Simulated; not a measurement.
# C$_{3}$H$_{7}$InS: molecular dynamics (part 1 of 2)

System: C$_{3}$H$_{7}$InS.
Method: RKS BLYP/def2-SVP.

The geometry comes from this level: PBE0-D4/def2-TZVP. Figures and captions count atoms from 1; the log counts them from 0 in places.

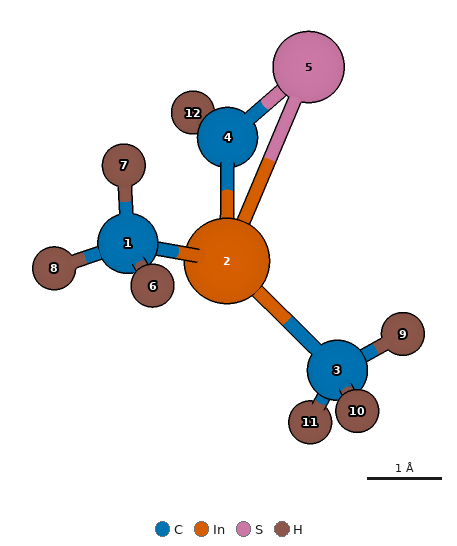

Fig. 1: The input geometry (ball-and-stick view, seen at a tilt; atoms are numbered from 1 in the order of the input). Sticks mark near contacts. Bond lengths as drawn: C–H 1.09 Å, C–In 2.15 to 2.17 Å, C–S 1.63 Å and In–S 2.93 Å.

## Input
```yaml
crystal:
  periodic: [false, false, false]
  atoms:
    - {symbol: C, position_ang: [-2.121340, -0.022790, 0.261942]}
    - {symbol: In, position_ang: [-0.006594, -0.132041, -0.097788]}
    - {symbol: C, position_ang: [1.605698, -0.840180, 1.132076]}
    - {symbol: C, position_ang: [0.638539, 0.862292, -1.919438]}
    - {symbol: S, position_ang: [0.836786, 2.374550, -1.358266]}
    - {symbol: H, position_ang: [-2.345696, -0.093991, 1.326065]}
    - {symbol: H, position_ang: [-2.500337, 0.923889, -0.124815]}
    - {symbol: H, position_ang: [-2.629245, -0.836842, -0.258786]}
    - {symbol: H, position_ang: [2.447793, -0.152842, 1.043904]}
    - {symbol: H, position_ang: [1.306160, -0.912217, 2.177526]}
    - {symbol: H, position_ang: [1.927627, -1.825906, 0.790815]}
    - {symbol: H, position_ang: [0.840608, 0.656088, -2.973236]}
basis:
  gaussian: {orbitals: def2-SVP}
hamiltonian: {xc: {name: BLYP}}
md: {timestep: 1 fs, n_steps: 20, ensemble: nvt_nose_hoover, temperature: 1500, initial_velocities: maxwell_boltzmann, seed: 220}
```

Hardware: 4 threads of Intel Xeon @ 2.50GHz, 15 GiB of memory available, shared host.

Command:
```bash
dft run in.yaml --threads 4 --pin off --events-out ev --progress --plain --max-ram 10444MiB
```

## Output
```
Functional definition: BLYP
  name "BLYP"
  cite "Becke, Phys. Rev. A 38, 3098 (1988) doi:10.1103/PhysRevA.38.3098"
  cite "Lee, Yang & Parr, Phys. Rev. B 37, 785 (1988) doi:10.1103/PhysRevB.37.785"
  parameter beta = 0.0042
  parameter a = 0.04918
  parameter b = 0.132
  parameter c = 0.2533
  parameter d = 0.349
  exchange = b88_x(beta = beta)
  correlation = lyp_c(a = a, b = b, c = c, d = d)
1401 factors; their error is unknown
mean field evaluation 1: about -19199.0679 eV, gradient 9.8e1 eV
mean field evaluation 2: about -19147.4347 eV, gradient 1.5e2 eV
mean field evaluation 4: about -19220.8714 eV, gradient 3.1e1 eV
mean field evaluation 8: about -19223.7993 eV, gradient 6.5e-2 eV
mean field evaluation 16: about -19223.7500 eV, gradient 1.1e-4 eV
mean field -19223.74996557 eV, -706.4597809089 hartree, gradient 3.3e-5 eV, S^2 0.000000; 0 other end points of the search recorded, 0 dependent functions left out
the calculation of the forces begins
reference -19223.75034144 eV, -706.4597947218 hartree; 31, 31 occupied and 90, 90 virtual orbitals, 1401 factors
md step     0: t =     0.00 fs  T =  1500.0 K  F+E_penalty+E_count = -19223.74996557 eV  E_kin = 1.938900 eV  conserved = -19221.81106558 eV  (29 SCF iters)
these checks for a lower state are left out or cut short: starts, cluster_reference, orbital_swaps, neighbouring_geometries, increment
1401 factors; their error is unknown
mean field -19223.62440038 eV, -706.4551664733 hartree, gradient 2.0e-5 eV, S^2 0.000000; 0 other end points of the search recorded, 0 dependent functions left out
[... from here on the field's lines of each further geometry are left out, up to the last ...]
md step     1: t =     1.00 fs  T =  1412.9 K  F+E_penalty+E_count = -19223.62440038 eV  E_kin = 1.826376 eV  conserved = -19221.79802679 eV  (32 SCF iters)
md step     2: t =     2.00 fs  T =  1132.3 K  F+E_penalty+E_count = -19223.24240830 eV  E_kin = 1.463576 eV  conserved = -19221.77885987 eV  (31 SCF iters)
md step     3: t =     3.00 fs  T =   861.1 K  F+E_penalty+E_count = -19222.88329633 eV  E_kin = 1.113080 eV  conserved = -19221.77032518 eV  (32 SCF iters)
md step     4: t =     4.00 fs  T =   714.3 K  F+E_penalty+E_count = -19222.69180150 eV  E_kin = 0.923349 eV  conserved = -19221.76871075 eV  (32 SCF iters)
md step     5: t =     5.00 fs  T =   712.7 K  F+E_penalty+E_count = -19222.69386449 eV  E_kin = 0.921210 eV  conserved = -19221.77314359 eV  (32 SCF iters)
md step     6: t =     6.00 fs  T =   795.8 K  F+E_penalty+E_count = -19222.81328517 eV  E_kin = 1.028689 eV  conserved = -19221.78543163 eV  (32 SCF iters)
md step     7: t =     7.00 fs  T =   832.2 K  F+E_penalty+E_count = -19222.87033952 eV  E_kin = 1.075764 eV  conserved = -19221.79588496 eV  (32 SCF iters)
md step     8: t =     8.00 fs  T =   748.9 K  F+E_penalty+E_count = -19222.74844075 eV  E_kin = 0.968056 eV  conserved = -19221.78224504 eV  (31 SCF iters)
md step     9: t =     9.00 fs  T =   709.5 K  F+E_penalty+E_count = -19222.67409401 eV  E_kin = 0.917111 eV  conserved = -19221.75944728 eV  (31 SCF iters)
md step    10: t =    10.00 fs  T =   905.1 K  F+E_penalty+E_count = -19222.94537719 eV  E_kin = 1.169896 eV  conserved = -19221.77872272 eV  (31 SCF iters)
md step    11: t =    11.00 fs  T =  1158.1 K  F+E_penalty+E_count = -19223.29966989 eV  E_kin = 1.496919 eV  conserved = -19221.80709111 eV  (32 SCF iters)
md step    12: t =    12.00 fs  T =  1181.7 K  F+E_penalty+E_count = -19223.32414921 eV  E_kin = 1.527495 eV  conserved = -19221.80231347 eV  (32 SCF iters)
md step    13: t =    13.00 fs  T =   985.3 K  F+E_penalty+E_count = -19223.04951810 eV  E_kin = 1.273538 eV  conserved = -19221.78292563 eV  (32 SCF iters)
md step    14: t =    14.00 fs  T =   759.3 K  F+E_penalty+E_count = -19222.74571769 eV  E_kin = 0.981424 eV  conserved = -19221.77235118 eV  (31 SCF iters)
md step    15: t =    15.00 fs  T =   636.4 K  F+E_penalty+E_count = -19222.58327388 eV  E_kin = 0.822568 eV  conserved = -19221.76974349 eV  (34 SCF iters)
md step    16: t =    16.00 fs  T =   651.3 K  F+E_penalty+E_count = -19222.60447395 eV  E_kin = 0.841867 eV  conserved = -19221.77264552 eV  (33 SCF iters)
md step    17: t =    17.00 fs  T =   760.4 K  F+E_penalty+E_count = -19222.75516914 eV  E_kin = 0.982897 eV  conserved = -19221.78351378 eV  (32 SCF iters)
md step    18: t =    18.00 fs  T =   842.3 K  F+E_penalty+E_count = -19222.87187929 eV  E_kin = 1.088786 eV  conserved = -19221.79580382 eV  (31 SCF iters)
md step    19: t =    19.00 fs  T =   797.1 K  F+E_penalty+E_count = -19222.80418992 eV  E_kin = 1.030387 eV  conserved = -19221.78811308 eV  (34 SCF iters)
the calculation of the forces begins
reference -19222.70539192 eV, -706.4213935354 hartree; 31, 31 occupied and 90, 90 virtual orbitals, 1401 factors
1401 factors; their error is unknown
mean field evaluation 192: about -19222.7050 eV, gradient 1.6e-2 eV
mean field -19222.70501393 eV, -706.4213796447 hartree, gradient 1.6e-5 eV, S^2 0.000000; 1 other end points of the search recorded, 0 dependent functions left out
the calculation of the forces begins
reference -19222.70539192 eV, -706.4213935354 hartree; 31, 31 occupied and 90, 90 virtual orbitals, 1401 factors
md step    20: t =    20.00 fs  T =   742.0 K  F+E_penalty+E_count = -19222.70501393 eV  E_kin = 0.959053 eV  conserved = -19221.76186832 eV  (31 SCF iters)
```

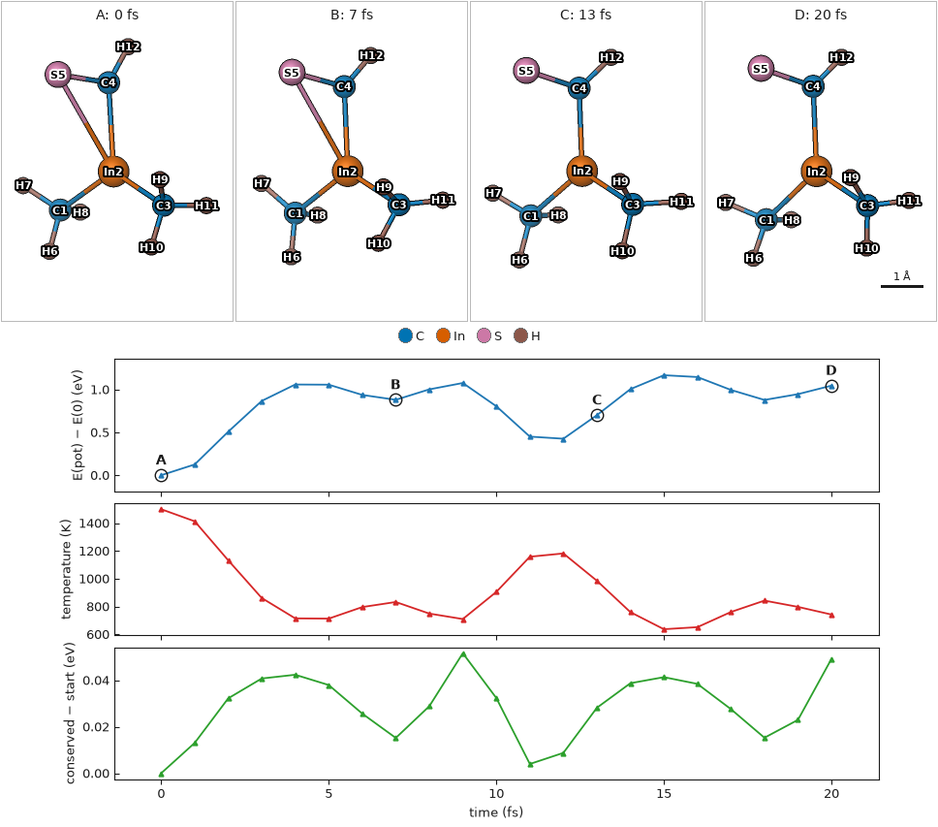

Fig. 2: Frames of the molecular dynamics (ball-and-stick, seen at a tilt) above the curves, on which the letters mark them. The trajectory kept here has 21 frames over 20 fs. The temperature starts at 1500 K, ranges from 636 to 1500 K and averages 856 K over the second half. The potential energy ends 1.045 eV above its first value. The conserved quantity stays within 0.052 eV. After an unweighted best fit of the last frame on the first, the root-mean-square displacement is 0.26 Å, and H10 has moved furthest (0.48 Å).

```
Total energy: -19222.70539192 eV, -706.4213935354 hartree
Atom 0 at    -2.147877    -0.173277     0.463627 Å, force     0.761566     1.857853    -0.575831 eV/Å
Atom 1 at    -0.051319    -0.143352    -0.123448 Å, force    -0.056646    -0.798475     1.174712 eV/Å
Atom 2 at     1.645731    -0.829032     1.165564 Å, force    -0.349245     3.662844    -1.862733 eV/Å
Atom 3 at     0.741053     0.863858    -1.774597 Å, force    -0.711424     2.094296     1.555633 eV/Å
Atom 4 at     0.943187     2.481323    -1.438918 Å, force    -0.004375    -0.237749    -0.067873 eV/Å
Atom 5 at    -2.353018    -0.156121     1.496867 Å, force     0.061784    -0.892535     2.101020 eV/Å
Atom 6 at    -2.699450     0.735670     0.199568 Å, force    -0.064979     0.310731    -0.998169 eV/Å
Atom 7 at    -2.482282    -1.022281    -0.067443 Å, force    -1.103450    -1.454282    -0.617934 eV/Å
Atom 8 at     2.295331     0.132111     1.065537 Å, force    -0.941670    -1.192722     1.293882 eV/Å
Atom 9 at     1.226468    -1.274745     2.008890 Å, force    -0.881225     0.309459     2.831438 eV/Å
Atom 10 at     2.259030    -1.595116     0.881384 Å, force     2.070373    -2.570278    -2.005219 eV/Å
Atom 11 at     1.128803     0.472739    -2.643362 Å, force     1.219293    -1.089142    -2.828925 eV/Å
Dipole moment:    -0.129823    -0.368610    -0.040779 e Å
```

## Trajectory as extended XYZ (Å, eV, eV/Å), 21 frames, from step=0 to step=20
```
12
Properties=species:S:1:pos:R:3:forces:R:3 step=0 time_fs=0.0 energy=-19223.74997 temperature=1500.0
C    -2.1213   -0.0228    0.2619   -0.1109   0.0302   0.0542
In   -0.0066   -0.1320   -0.0978   -0.0584  -0.3052  -0.0377
C     1.6057   -0.8402    1.1321    0.0776  -0.0147   0.1017
C     0.6385    0.8623   -1.9194   -0.0858  -0.6645  -0.2657
S     0.8368    2.3746   -1.3583    0.2035   1.2964   0.3429
H    -2.3457   -0.0940    1.3261   -0.1245  -0.0300   0.5468
H    -2.5003    0.9239   -0.1248   -0.2062   0.4747  -0.1881
H    -2.6292   -0.8368   -0.2588   -0.2434  -0.4189  -0.2689
H     2.4478   -0.1528    1.0439    0.4360   0.3398  -0.0308
H     1.3062   -0.9122    2.1775   -0.1453  -0.0321   0.5389
H     1.9276   -1.8259    0.7908    0.1519  -0.5007  -0.1848
H     0.8406    0.6561   -2.9732    0.1055  -0.1751  -0.6084
12
Properties=species:S:1:pos:R:3:forces:R:3 step=1 time_fs=1.0 energy=-19223.62440 temperature=1412.9
C    -2.1164   -0.0233    0.2737   -0.7689  -1.0975   0.2773
In   -0.0087   -0.1320   -0.0998   -0.0554  -0.4153   0.1233
C     1.6052   -0.8408    1.1249   -0.4062  -1.8083   0.6990
C     0.6399    0.8577   -1.8986    0.2495  -0.8452  -1.8636
S     0.8419    2.3804   -1.3615    0.2009   1.1624   0.2282
H    -2.3470   -0.1501    1.3614    0.0082   0.3446  -0.3844
H    -2.4963    0.9049   -0.1571   -0.2728   0.4906   0.0901
H    -2.6386   -0.8681   -0.2580    0.2952   0.3340   0.1708
H     2.4032   -0.1401    1.1066    1.3693   1.0097  -0.4144
H     1.3056   -0.8502    2.2058   -0.0437  -0.4965  -0.4276
H     1.9767   -1.8656    0.7520   -0.4098   1.0780   0.6136
H     0.8550    0.6029   -2.9971   -0.1665   0.2436   0.8878
12
Properties=species:S:1:pos:R:3:forces:R:3 step=2 time_fs=2.0 energy=-19223.24241 temperature=1132.3
C    -2.1121   -0.0246    0.2857   -1.2932  -1.8006   0.3684
In   -0.0109   -0.1319   -0.1018   -0.0583  -0.5245   0.2956
C     1.6044   -0.8428    1.1182   -0.3985  -2.3968   1.1700
C     0.6415    0.8524   -1.8793    0.4845  -0.8792  -2.8245
S     0.8470    2.3865   -1.3647    0.1883   0.9606   0.1037
H    -2.3482   -0.2029    1.3931    0.1018   0.7104  -1.0880
H    -2.4948    0.8905   -0.1885   -0.2608   0.3203   0.4206
H    -2.6450   -0.8962   -0.2556    0.6697   0.8550   0.4594
H     2.3716   -0.1177    1.1653    1.6770   1.1751  -0.6803
H     1.3046   -0.7929    2.2301   -0.0058  -0.9680  -1.1136
H     2.0218   -1.8949    0.7191   -0.7784   1.9653   1.1308
H     0.8678    0.5520   -3.0125   -0.3263   0.5823   1.7580
12
Properties=species:S:1:pos:R:3:forces:R:3 step=3 time_fs=3.0 energy=-19222.88330 temperature=861.1
C    -2.1089   -0.0275    0.2980   -1.6156  -2.0758   0.2643
In   -0.0130   -0.1320   -0.1038   -0.0665  -0.6228   0.4672
C     1.6033   -0.8468    1.1125    0.2163  -1.8377   1.5250
C     0.6435    0.8464   -1.8622    0.6316  -0.7598  -3.2725
S     0.8522    2.3930   -1.3678    0.1663   0.7041  -0.0219
H    -2.3485   -0.2489    1.4144    0.1382   1.0074  -1.4414
H    -2.4959    0.8793   -0.2159   -0.1966   0.0629   0.7654
H    -2.6451   -0.9162   -0.2488    0.8585   1.1004   0.5755
H     2.3562   -0.0841    1.2175    1.2560   0.6661  -0.9418
H     1.3036   -0.7450    2.2436   -0.0232  -1.3760  -1.4557
H     2.0595   -1.9055    0.6970   -0.9739   2.3163   1.4102
H     0.8775    0.5068   -3.0110   -0.3911   0.8148   2.1258
12
Properties=species:S:1:pos:R:3:forces:R:3 step=4 time_fs=4.0 energy=-19222.69180 temperature=714.3
C    -2.1069   -0.0320    0.3106   -1.7088  -2.0211   0.0061
In   -0.0152   -0.1320   -0.1058   -0.0769  -0.7024   0.6313
C     1.6023   -0.8523    1.1080    0.9927  -0.6829   1.8045
C     0.6460    0.8398   -1.8478    0.7072  -0.5178  -3.3453
S     0.8575    2.3997   -1.3710    0.1377   0.4129  -0.1413
H    -2.3474   -0.2852    1.4219    0.1182   1.2003  -1.4365
H    -2.4988    0.8686   -0.2360   -0.1219  -0.1651   1.0627
H    -2.6370   -0.9256   -0.2365    0.8767   1.0846   0.5317
H     2.3527   -0.0441    1.2607    0.5480  -0.1477  -1.2316
H     1.3023   -0.7101    2.2433   -0.0684  -1.6768  -1.5061
H     2.0878   -1.8938    0.6884   -1.0220   2.2698   1.4976
H     0.8835    0.4693   -2.9892   -0.3824   0.9460   2.1270
12
Properties=species:S:1:pos:R:3:forces:R:3 step=5 time_fs=5.0 energy=-19222.69386 temperature=712.7
C    -2.1063   -0.0381    0.3231   -1.5493  -1.6998  -0.3515
In   -0.0173   -0.1321   -0.1077   -0.0860  -0.7615   0.7849
C     1.6021   -0.8583    1.1050    1.4893   0.6150   1.9697
C     0.6491    0.8327   -1.8360    0.7054  -0.1587  -3.0616
S     0.8628    2.4065   -1.3742    0.1055   0.1058  -0.2506
H    -2.3453   -0.3101    1.4156    0.0426   1.2669  -1.0780
H    -2.5029    0.8564   -0.2459   -0.0707  -0.2850   1.2569
H    -2.6205   -0.9246   -0.2191    0.7346   0.8133   0.3329
H     2.3545   -0.0055    1.2921   -0.0444  -0.8428  -1.4689
H     1.3004   -0.6913    2.2285   -0.1333  -1.8481  -1.3019
H     2.1064   -1.8605    0.6941   -0.8946   1.8349   1.3873
H     0.8858    0.4408   -2.9470   -0.2991   0.9598   1.7808
```

Time and hardware: the run behind this (12 atoms in its input) needed 30 s of wall time on 4 threads of Intel Xeon Platinum 8259CL. The machine was shared with other jobs. The program was a development build.
